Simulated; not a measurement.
# CH6ClFGeOSi: one molecule under many settings

Aim: run CH6ClFGeOSi under a spread of inputs, and see what each costs and gives.

Program: an electronic-structure code, Gaussian basis. Level of theory: the settings change from run to run. These are calculated values, not measurements.

## (1) The molecule

The geometry comes from an earlier relaxation with PBE0-D4 in a triple-zeta def2 set; it is a stationary point, not always the lowest conformer.

SMILES `CO[Si](F)(Cl)[GeH3]`, 12 atoms, charge 0, spin multiplicity 1.

Atoms are counted from 1 here; the program's logs count them from 0.

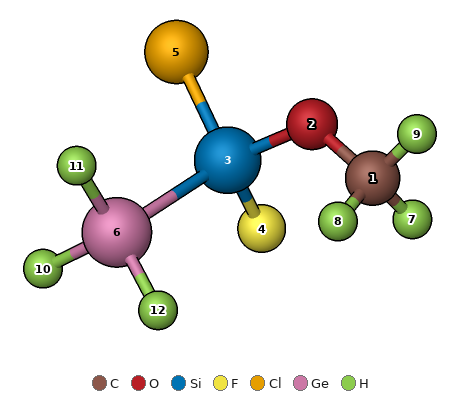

The geometry (carbon brown, oxygen red, silicon blue, fluorine yellow, chlorine amber, germanium pink, hydrogen green); atoms are numbered from 1 in the order of the file.

## (2) SPW92/def2-mTZVPP

in.yaml

```yaml
crystal:
  periodic: [false, false, false]
  atoms:
    - {symbol: C, position_ang: [-1.824079, -0.581936, 0.717102]}
    - {symbol: O, position_ang: [-1.208121, 0.661971, 0.440624]}
    - {symbol: Si, position_ang: [0.387540, 0.941772, 0.437486]}
    - {symbol: F, position_ang: [0.992096, 0.567556, 1.865589]}
    - {symbol: Cl, position_ang: [0.609236, 2.948478, 0.176011]}
    - {symbol: Ge, position_ang: [1.584625, -0.268072, -1.217126]}
    - {symbol: H, position_ang: [-1.674052, -0.867836, 1.761455]}
    - {symbol: H, position_ang: [-1.433875, -1.375791, 0.071567]}
    - {symbol: H, position_ang: [-2.892090, -0.473316, 0.528883]}
    - {symbol: H, position_ang: [3.088237, 0.003094, -1.078682]}
    - {symbol: H, position_ang: [1.113064, 0.165964, -2.611715]}
    - {symbol: H, position_ang: [1.334521, -1.777085, -1.057194]}
basis:
  gaussian: {orbitals: def2-mTZVPP}
hamiltonian: {xc: {name: SPW92}}
```

The run is started by

```
> dft run in.yaml --threads 4 --pin off --events-out ev --progress --plain --max-ram 11315MiB
```

Output:

```text
Functional definition: SPW92
  name "SPW92"
  cite "Dirac, Proc. Camb. Phil. Soc. 26, 376 (1930) doi:10.1017/S0305004100016108"
  cite "Slater, Phys. Rev. 81, 385 (1951) doi:10.1103/PhysRev.81.385"
  cite "Perdew & Wang, Phys. Rev. B 45, 13244 (1992) doi:10.1103/PhysRevB.45.13244"
  exchange = slater_x
  correlation = pw_c
1684 factors; their error is unknown
mean field evaluation 1: about -82614.5687 eV, gradient 7.4e1 eV
mean field evaluation 2: about -82571.0798 eV, gradient 1.7e2 eV
mean field evaluation 4: about -82623.4167 eV, gradient 1.4e1 eV
mean field evaluation 8: about -82623.6963 eV, gradient 4.0e-1 eV
mean field evaluation 16: about -82623.6645 eV, gradient 6.6e-4 eV
mean field -82623.66450341 eV, -3036.3636661690 hartree, gradient 5.4e-5 eV, S^2 0.000000; 0 other end points of the search recorded, 0 dependent functions left out
reference -82623.66454455 eV, -3036.3636676808 hartree; 46, 46 occupied and 141, 141 virtual orbitals, 1684 factors
Total energy: -82623.66454455 eV, -3036.3636676808 hartree
```

It took 0.45 s on 4 threads of AMD EPYC 9R45, shared host.

## (3) LC-wPBE/aug-cc-pVDZ

Options: a grid of angular degree 47, high accuracy.

in.yaml: that of step 2 with these lines changed.

```diff
@@ -16,3 +16,5 @@
 basis:
-  gaussian: {orbitals: def2-mTZVPP}
-hamiltonian: {xc: {name: SPW92}}
+  gaussian: {orbitals: aug-cc-pVDZ, final_grid: {core_spheres: 20, valence_spheres: 16, degree: 47}}
+hamiltonian: {xc: {name: LC-wPBE}}
+accuracy: high
+output: {forces: true}
```

The command is unchanged.

Output, shortened:

```text
Functional definition: LC-wPBE
  name "LC-wPBE"
  cite "Vydrov & Scuseria, J. Chem. Phys. 125, 234109 (2006) doi:10.1063/1.2409292"
  cite "Heyd & Scuseria, J. Chem. Phys. 120, 7274 (2004) doi:10.1063/1.1668634"
  cite "Ernzerhof & Perdew, J. Chem. Phys. 109, 3313 (1998) doi:10.1063/1.476928"
  cite "Perdew, Burke & Ernzerhof, Phys. Rev. Lett. 77, 3865 (1996) doi:10.1103/PhysRevLett.77.3865"
  parent pbe
[...]
4289 factors; integrals over basis functions are off by at most 4.5e-9 eV
1175 factors; integrals over basis functions are off by at most 2.5e-9 eV
[...]
mean field -82804.40898658 eV, -3043.0059034126 hartree, gradient 2.2e-8 eV, S^2 0.000000; 0 other end points of the search recorded, 0 dependent functions left out
[...]
reference -82804.40898658 eV, -3043.0059034126 hartree; 46, 46 occupied and 167, 167 virtual orbitals, 4289 factors
[...]
Atom 2 at     0.387540     0.941772     0.437486 Å, force     0.679397     0.064446    -1.548002 eV/Å
Atom 3 at     0.992096     0.567556     1.865589 Å, force     0.603764    -0.357943     1.455341 eV/Å
Atom 4 at     0.609236     2.948478     0.176011 Å, force     0.037394     0.375510    -0.034625 eV/Å
Atom 5 at     1.584625    -0.268072    -1.217126 Å, force     0.036901    -0.015816    -0.033708 eV/Å
Atom 6 at    -1.674052    -0.867836     1.761455 Å, force     0.021432    -0.021667     0.150733 eV/Å
Atom 7 at    -1.433875    -1.375791     0.071567 Å, force     0.054876    -0.094579    -0.099365 eV/Å
Atom 8 at    -2.892090    -0.473316     0.528883 Å, force    -0.149245     0.020349    -0.025234 eV/Å
Atom 9 at     3.088237     0.003094    -1.078682 Å, force    -0.137503    -0.014111     0.002198 eV/Å
Atom 10 at     1.113064     0.165964    -2.611715 Å, force     0.029754    -0.023971     0.128190 eV/Å
Atom 11 at     1.334521    -1.777085    -1.057194 Å, force     0.011758     0.139784     0.006462 eV/Å
Dipole moment:    -0.165257    -0.470226    -0.170338 e Å
```

Wall time 7.5 s (4 threads of AMD EPYC 9R45, shared host); peak memory 1.9 GiB.

Largest force 1.692 eV/Å, dipole 2.53 D.

## (4) wB97X/def2-mTZVPP

This run has a grid of angular degree 23, the search for lower states set to off.

in.yaml: that of step 3 with these lines changed.

```diff
@@ -16,5 +16,5 @@
 basis:
-  gaussian: {orbitals: aug-cc-pVDZ, final_grid: {core_spheres: 20, valence_spheres: 16, degree: 47}}
-hamiltonian: {xc: {name: LC-wPBE}}
-accuracy: high
+  gaussian: {orbitals: def2-mTZVPP, final_grid: {core_spheres: 8, valence_spheres: 7, degree: 23}}
+hamiltonian: {xc: {name: wB97X}}
+scf: {lower_state_search: off}
 output: {forces: true}
```

The command is unchanged.

Output, shortened:

```text
Functional definition: wB97X
  name "wB97X"
  cite "Chai & Head-Gordon, J. Chem. Phys. 128, 084106 (2008) doi:10.1063/1.2834918"
  cite "Becke, J. Chem. Phys. 107, 8554 (1997) doi:10.1063/1.475007"
[...]
  # The coefficients of nought are those of the uniform gas.
[...]
      + exact_x_lr(omega)
[...]
      + integral(e_c_pw_opposite_spin*poly(b97_u_opposite, 1, cos1, cos2, cos3, cos4))
[...]
1724 factors; integrals over basis functions are off by at most 1.3e-3 eV
464 factors; integrals over basis functions are off by at most 5.5e-6 eV
[...]
mean field -82823.91847774 eV, -3043.7228639886 hartree, gradient 6.8e-6 eV, S^2 0.000000; 0 other end points of the search recorded, 0 dependent functions left out
[...]
reference -82823.91843912 eV, -3043.7228625694 hartree; 46, 46 occupied and 141, 141 virtual orbitals, 1724 factors
Total energy: -82823.91843912 eV, -3043.7228625694 hartree
[...]
Atom 4 at     0.609236     2.948478     0.176011 Å, force     0.027635     0.200365    -0.018431 eV/Å
Atom 5 at     1.584625    -0.268072    -1.217126 Å, force     0.047659    -0.052623    -0.076407 eV/Å
Atom 6 at    -1.674052    -0.867836     1.761455 Å, force     0.009074     0.004900     0.008050 eV/Å
Atom 7 at    -1.433875    -1.375791     0.071567 Å, force     0.014852    -0.001417    -0.016046 eV/Å
Atom 8 at    -2.892090    -0.473316     0.528883 Å, force     0.003875    -0.003201    -0.010659 eV/Å
Atom 9 at     3.088237     0.003094    -1.078682 Å, force    -0.096025    -0.011293    -0.006607 eV/Å
Atom 10 at     1.113064     0.165964    -2.611715 Å, force     0.027965    -0.022981     0.090791 eV/Å
Atom 11 at     1.334521    -1.777085    -1.057194 Å, force     0.006814     0.097639     0.000858 eV/Å
Dipole moment:    -0.171660    -0.462108    -0.158818 e Å
Checks for a lower state left out: stability, starts, cluster_reference, orbital_swaps, neighbouring_geometries, increment
```

It took 1.6 s on 4 threads of AMD EPYC 9R45, shared host.

Largest force 0.345 eV/Å, dipole 2.49 D.

## (5) wB97/cc-pVTZ-DK

Set apart from the defaults: relativity set to none, high accuracy.

in.yaml: that of step 4 with these lines changed.

```diff
@@ -16,5 +16,5 @@
 basis:
-  gaussian: {orbitals: def2-mTZVPP, final_grid: {core_spheres: 8, valence_spheres: 7, degree: 23}}
-hamiltonian: {xc: {name: wB97X}}
-scf: {lower_state_search: off}
+  gaussian: {orbitals: cc-pVTZ-DK}
+hamiltonian: {xc: {name: wB97}, pseudopotentials: {relativity: none}}
+accuracy: high
 output: {forces: true}
```

Same command.

Output, shortened:

```text
Functional definition: wB97
  name "wB97"
  cite "Chai & Head-Gordon, J. Chem. Phys. 128, 084106 (2008) doi:10.1063/1.2834918"
  cite "Becke, J. Chem. Phys. 107, 8554 (1997) doi:10.1063/1.475007"
[...]
  # The coefficients of nought are those of the uniform gas.
[...]
      + integral(e_c_pw_opposite_spin*poly(b97_u_opposite, 1, cos1, cos2, cos3, cos4))
4977 factors; integrals over basis functions are off by at most 1.8e-8 eV
940 factors; integrals over basis functions are off by at most 2.3e-9 eV
[...]
mean field -82462.88727900 eV, -3030.4552121508 hartree, gradient 6.3e-8 eV, S^2 0.000000; 0 other end points of the search recorded, 0 dependent functions left out
[...]
reference -82462.88727774 eV, -3030.4552121043 hartree; 46, 46 occupied and 239, 239 virtual orbitals, 4977 factors
WARN: the results are in doubt because the basis set is contracted for relativity, which is off
[...]
Atom 2 at     0.387540     0.941772     0.437486 Å, force     0.428872    -0.283714    -0.951306 eV/Å
Atom 3 at     0.992096     0.567556     1.865589 Å, force     0.224070    -0.153150     0.512990 eV/Å
Atom 4 at     0.609236     2.948478     0.176011 Å, force     0.054242     0.043888    -0.070231 eV/Å
Atom 5 at     1.584625    -0.268072    -1.217126 Å, force     0.718216    -0.607730    -1.117974 eV/Å
Atom 6 at    -1.674052    -0.867836     1.761455 Å, force    -0.002841     0.002078     0.003982 eV/Å
Atom 7 at    -1.433875    -1.375791     0.071567 Å, force     0.093136     0.034396    -0.046817 eV/Å
Atom 8 at    -2.892090    -0.473316     0.528883 Å, force     0.002937    -0.028327     0.007007 eV/Å
Atom 9 at     3.088237     0.003094    -1.078682 Å, force    -1.507539    -0.143690     0.126647 eV/Å
Atom 10 at     1.113064     0.165964    -2.611715 Å, force     0.206160    -0.346720     1.577977 eV/Å
Atom 11 at     1.334521    -1.777085    -1.057194 Å, force     0.134389     1.476080    -0.016773 eV/Å
Dipole moment:    -0.172172    -0.453211    -0.140019 e Å
In doubt: the basis set is contracted for relativity, which is off
```

Run time: 18 s. Hardware: 4 threads of AMD EPYC 9R45, shared host; peak memory 3 GiB.

Largest force 1.629 eV/Å, dipole 2.42 D. The log holds a warning on this run.

## (6) revPBE0/6-31G

Set apart from the defaults: a point charge of 1.00 e beside it, D4 dispersion.

in.yaml: that of step 5 with these lines changed.

```diff
@@ -16,5 +16,4 @@
 basis:
-  gaussian: {orbitals: cc-pVTZ-DK}
-hamiltonian: {xc: {name: wB97}, pseudopotentials: {relativity: none}}
-accuracy: high
+  gaussian: {orbitals: 6-31G, point_charges: [{charge: 1.00, position_ang: [7.347, -0.644, -0.806]}]}
+hamiltonian: {xc: {name: revPBE0}, dispersion: d4}
 output: {forces: true}
```

Same command.

Output, shortened:

```text
Functional definition: revPBE0
  name "revPBE0"
  cite "Zhang & Yang, Phys. Rev. Lett. 80, 890 (1998) doi:10.1103/PhysRevLett.80.890"
  cite "Adamo & Barone, J. Chem. Phys. 110, 6158 (1999) doi:10.1063/1.478522"
  cite "Perdew, Burke & Ernzerhof, Phys. Rev. Lett. 77, 3865 (1996) doi:10.1103/PhysRevLett.77.3865"
[...]
999 factors; integrals over basis functions are off by at most 4.3e-4 eV
[...]
mean field -82796.01344125 eV, -3042.6973728123 hartree, gradient 2.3e-5 eV, S^2 0.000000; 0 other end points of the search recorded, 0 dependent functions left out
[...]
reference -82796.01348162 eV, -3042.6973742958 hartree; 46, 46 occupied and 48, 48 virtual orbitals, 999 factors
Total energy: -82796.74640074 eV, -3042.7243085766 hartree
Atom 0 at    -1.824079    -0.581936     0.717102 Å, force    -0.939956    -0.943525     0.229889 eV/Å
[...]
Atom 2 at     0.387540     0.941772     0.437486 Å, force     0.858933    -0.336833    -2.960930 eV/Å
Atom 3 at     0.992096     0.567556     1.865589 Å, force     1.545669    -0.958155     3.345701 eV/Å
Atom 4 at     0.609236     2.948478     0.176011 Å, force     0.300294     2.227545    -0.318804 eV/Å
Atom 5 at     1.584625    -0.268072    -1.217126 Å, force    -0.269378    -0.176235    -0.201742 eV/Å
Atom 6 at    -1.674052    -0.867836     1.761455 Å, force     0.000319    -0.006498     0.052162 eV/Å
Atom 7 at    -1.433875    -1.375791     0.071567 Å, force     0.021678    -0.077696    -0.067148 eV/Å
Atom 8 at    -2.892090    -0.473316     0.528883 Å, force     0.030755     0.013166     0.004620 eV/Å
Atom 9 at     3.088237     0.003094    -1.078682 Å, force     0.220939     0.032238     0.039079 eV/Å
Atom 10 at     1.113064     0.165964    -2.611715 Å, force     0.046941     0.033861     0.029044 eV/Å
Atom 11 at     1.334521    -1.777085    -1.057194 Å, force     0.060237    -0.012443     0.033651 eV/Å
Dipole moment:    -0.342436    -0.681658    -0.244445 e Å
```

Wall time 0.9 s (4 threads of AMD EPYC 9R45, shared host).

Largest force 3.808 eV/Å, dipole 3.85 D.

(Continued in part 2 of 2.)
